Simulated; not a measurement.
# S_O in MgO (Fm-3m), charge 0, part 2 of 2

Wanted: the geometry of S_O at charge 0 in MgO (Fm-3m), and the states that it brings. We take a cell of 54 host atoms with 1 O taken out and 1 S put in.

Plane-wave PAW DFT, r2SCAN; relaxation and single points of a defect supercell.

So far: The structure; Relaxation, r2SCAN.

### Step 3. Single point

Level of this step: plane-wave PAW DFT, r2SCAN; single point of a neutral defect supercell on the structure relaxed with r2SCAN; PAW set soft_1.

The relaxed structure is kept and the sampling changed to a 2×2×2 shifted mesh. This run also reports how far each state near the gap is spread.

The sampling is now a 2×2×2 shifted mesh.

File q0.point/input.yaml:

```yaml
crystal:
  checkpoint: "../q0.relax.run"
  host: checkpoint
basis:
  ecutwfc: 500
  xc_grid: 2
hamiltonian:
  xc: r2scan
  pseudopotentials: { kind: paw, paw: { folder: soft_1 } }
kpoints:
  mp_grid: { grid: [2, 2, 2], shift: [0.5, 0.5, 0.5] }
scf:
  occupations: { method: fermi_dirac, width: 0.01 }
  max_iter: 80
output:
  forces: true
  eigenvalues: true
  charged_corrections:
    epsilon: 3.24
    static_epsilon: 10.37
    defect_position: [0.5, 0.5, 0.5]
  eigenstates: { localisation: true }
  populations: true
  band_densities: [{ bands: [v1, v1] }, { bands: [c1, c1] }]
  write_density: true
  write_potential: true
  volumetric_format: npy
  elf: true
checkpoint:
  read: "../q0.relax.run"
  write: "../q0.point.run"
  compress: false
  write_wavefunctions: false
  write_every: 100000
```

The run is started by

```sh
$ dft run input.yaml --threads 4 --pin off --max-ram 7536MiB --backend cpu --events-out ev --progress --plain --runs-dir out
```

Numbers of over 12 decimals in the logs are rounded to 6 here.

Output:

```text
[...]
Warning: at least one further symmetry operation maps every atom of the structure, as the run holds it, onto an atom to within 2.16e-5 (fractional), and is not used: no operation is sought that the atoms, as the run holds them, miss by more than 2.00e-5, [...]
crystal.checkpoint: the structure is that of <dir>, a `relax` run, at its step 5: its result, under r2scan at a charge of 0 e; 54 atoms read, 0 with a starting moment; crystal.structure_sha256 for this input is
[...]
Crystal: 54 atoms, lattice volume = 502.776 Å³
Basis set: ecut = 500 eV, 12675 PW (Γ), exchange–correlation on 144×144×144 points (8 copies of the dense FFT grid, shifted against one another)
Bands: 270, of which v1, the nominal top of the filled ones, is band 216 counted from 1 (215 counted from 0)
Symmetry: 1 space group operations
[...]
k-points: 4 of 8 (time reversal used)
[...]
Stability of the state it starts from, as read at its close in the unpolarized treatment: not read negative (Ritz values of 1 − χ₀K, real part plus size of imaginary part, from 1.0 to 1.4, by its mixing steps under no symmetry)
[...]
SCF iter   6: F=-67788.880177 eV  HF=-67788.880178 eV  |F-HF|=3.78e-8  |Δ(HF+E_count)|=   4.55e-7  Δρ=5.80e-6  dr2=8.46e-8  dr2_τ=1.37e-8  ethr=2.31e-11  ⟨swp⟩=11.0  Hψ=7897  notcnv=0
SCF 1 converged in 6 iterations: F = -67788.880177 eV  dr2 = 8.46e-8
[...]
SCF converged after 6 iterations
Free energy (F): -67788.880177 eV
[...]
Internal energy: -67788.880177 eV  (E = F + TS)
E sigma→0 (E₀):  -67788.880177 eV
Fermi energy:    11.313708 eV
[...]
--- Forces (eV/Å), atoms counted from 1 ---
  atom   1  Mg     0.00026445    -0.00021513    -0.00045543
  atom   2  O      0.00016098    -0.00003094    -0.00014765
  [... 25 atoms left out ...]
  atom  28  S      0.00026383     0.00031323     0.00008548
  atom  29  Mg    -0.00063062    -0.00177643     0.00218302
  [... 3 atoms left out ...]
  atom  33  Mg    -0.00125563     0.00261967    -0.00224338
  [... 1 atom left out ...]
  atom  35  Mg    -0.00271354     0.00129453     0.00163655
  [... 4 atoms left out ...]
  atom  40  O      0.00240282    -0.00230686    -0.00046341
  [... 3 atoms left out ...]
  atom  44  O      0.00226100    -0.00035524    -0.00239979
  atom  45  Mg     0.00281969    -0.00181764    -0.00238012
  atom  46  O     -0.00197205     0.00162307     0.00145871
  atom  47  Mg     0.00171607    -0.00282090     0.00134148
  [... 3 atoms left out ...]
  atom  51  Mg     0.00129201     0.00122046    -0.00315140
  [... 3 atoms left out ...]
  max |Σ_I F_I| component: 1.72e-2 eV/Å
--- Band table (eV) ---
[...]
[... further k-points left out ...]
--- Löwdin populations: 54 sites ---
  site symbol       q [e]
     0     Mg      8.4254
     1      O      7.4252
  [... 25 atoms left out ...]
    27      S      7.3702
    28     Mg      8.4449
  [... 3 atoms left out ...]
    32     Mg      8.4449
  [... 1 atom left out ...]
    34     Mg      8.4449
  [... 4 atoms left out ...]
    39      O      7.4273
  [... 3 atoms left out ...]
    43      O      7.4273
    44     Mg      8.4449
    45      O      7.4272
    46     Mg      8.4449
  [... 3 atoms left out ...]
    50     Mg      8.4449
  [... 3 atoms left out ...]
  spilling = 0.008587 (of n_electrons = 432.000000)
--- Band densities, each state counted as filled ---
  window                                       electrons  max residual (eV)  cut levels
  bands: [v1, v1]                               2.000000             1.5e-9           1
  bands: [c1, c1]                               2.000000             8.5e-5           0
```

Elapsed: 65 s, on 4 threads of Arm Neoverse V1, shared host; peak memory 3.4 GiB; 4.2 min of CPU time.

In the SCF lines HF is the Harris–Foulkes energy and dr2 the Hartree energy of the density residual, in eV; the loop may stop once dr2 is under the threshold and the program's other checks hold. Hψ counts applications of the Hamiltonian.

Under r2SCAN at a 2×2×2 shifted mesh the largest force component on this structure is 0.01 eV/Å.

From eigenstates.tsv, first k-point; energies on the run's zero. The participation number counts the atoms that a state is spread over, of 54; bands count from 0.

```tsv
spin	band	energy (eV)	occupation	participation	largest share on	share
both	210	7.507	2.00	19.2	O2	0.10
both	211	7.681	2.00	25.6	O4	0.06
both	212	7.681	2.00	25.6	O20	0.06
both	213	8.168	2.00	5.3	S28	0.39
both	214	8.440	2.00	6.1	S28	0.35
both	215	8.440	2.00	6.1	S28	0.35
both	216	14.180	0.00	53.0	O6	0.02
both	217	16.009	0.00	52.9	O2	0.03
both	218	16.478	0.00	44.9	S28	0.06
both	219	16.538	0.00	38.3	S28	0.08
both	220	16.538	0.00	38.3	S28	0.08
```

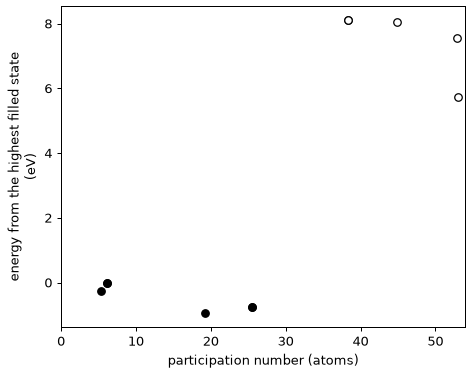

States next to the filling edge at the first k-point: energy against spread. Filled marks are occupied, open marks empty.

Under r2SCAN at the first k-point of a 2×2×2 shifted mesh, the highest filled state is spread over 6 of 54 atoms, and the lowest empty one, 5.74 eV above it, is spread over 53 of 54 atoms.

Valence electrons by atom (Löwdin), nearest atoms first, with the excess over far atoms of the same element, which can also hold differences between inequivalent host sites (the log counts sites from 0):

```tsv
atom	distance from the centre (Å)	electrons	excess
S28	0.00	7.370	-
Mg51	2.26	8.445	0.010
Mg47	2.26	8.445	0.010
Mg45	2.26	8.445	0.010
Mg35	2.27	8.445	0.010
Mg33	2.27	8.445	0.010
Mg29	2.27	8.445	0.010
O46	3.01	7.427	0.000
```

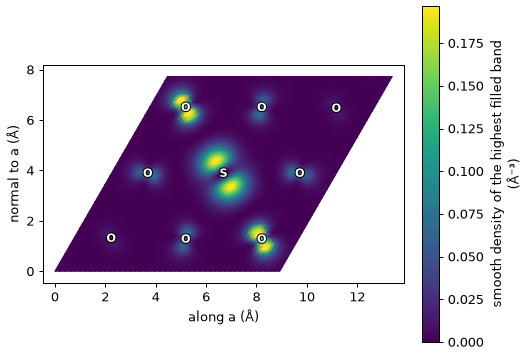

Smooth density of the highest filled band in the ac plane at fractional y = 0.500, through the centre, with atoms of O and S within 0.45 Å of it.

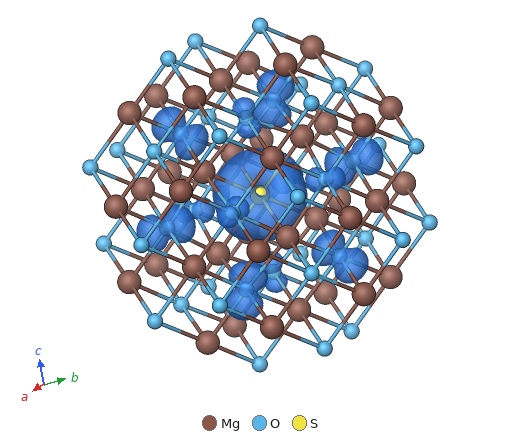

Surface of smooth density of the highest filled band = 0.023 Å⁻³, which holds about 70 % of the integral of its size. Atoms within 5.5 Å of the centre are drawn.

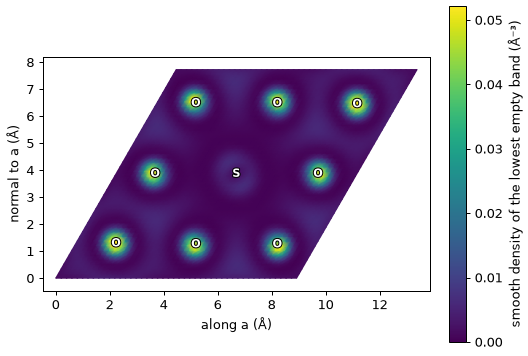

Smooth density of the lowest empty band in the ac plane at fractional y = 0.500, through the centre, with atoms of O and S within 0.45 Å of it.

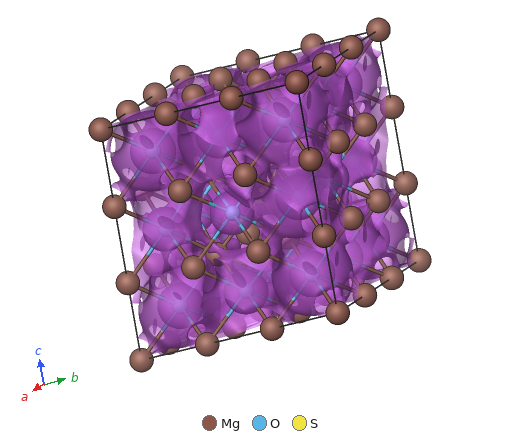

Surface of smooth density of the lowest empty band = 0.0038 Å⁻³, which holds about 70 % of the integral of its size. Bonds to atoms that aren't drawn are left out.

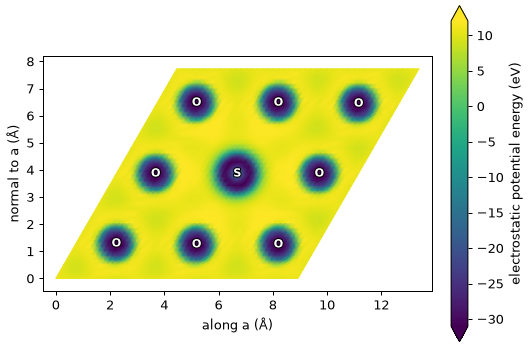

Electrostatic potential energy in the ac plane at fractional y = 0.500, through the centre, with atoms of O and S within 0.45 Å of it. With pseudopotentials it is smooth inside the atoms' cores, unlike the true potential.

From the caveats of place-levels on the r2SCAN run of this state at a 2×2×2 shifted mesh, each cut to its opening words:

- charge 0: its alignment with the host at atomic sites is doubtful: the cell is too small to show whether the defect's potential has decayed: take a larger one

### Step 4. Outcome

| Property | Result |
| --- | --- |
| charge | 0 |
| total moment | none, the run has no spin polarisation |
| energy gained in the first finished relaxation of this state as set up | 2.69 eV, from the randomly displaced start |
| largest displacement from the ideal sites | 0.16 Å |
| neighbours of S28 | Mg 2.26, Mg 2.26, Mg 2.26, Mg 2.26, Mg 2.26, Mg 2.26 Å |
| move of S28 off its site | 0.00 Å |
| highest filled state at the first k-point | spread over 6 of 54 atoms |
| lowest empty state at the first k-point | 5.74 eV above it, spread over 53 of 54 atoms |

What this shows: At charge 0 the cell relaxes by 2.69 eV from its start (a figure that depends in part on that start) in its first finished relaxation; after the last one (r2SCAN) atoms stand up to 0.16 Å from the ideal sites; at the first k-point the highest filled state is spread over 6 of 54 atoms and the lowest empty one lies 5.74 eV above it. place-levels (r2SCAN) holds charge 0 at 0 μB, and puts (+1/0) at 0.15 eV and (0/−1) at 5.72 eV (with band filling) above the valence top, with a gap of 5.68 eV. The energy fell by 2.690 eV from the randomly displaced start; against the sites as typed, Mg51 ends farthest off, by 0.16 Å, once the mean shift is taken out. Keep in mind: the images are only 8.9 Å apart; r2SCAN makes the gap too small and tends to spread out bound carriers.

[Logs are printed without paths, hosts, clocks, repeated set-up lines and the standing remarks that a program may print on its own settings, such as how far it seeks lower states.]

[Hosts, paths, dates, database ids (printed as entryN), source tags and the programs' standing remarks are cut or masked in the printed files.]

[A defect's name tells the site on which it was built; relaxed atoms can leave that site.]

[For some hosts the program warned that the k-mesh of the response run may be too coarse for force constants and the static dielectric constant; such warnings are not shown here.]
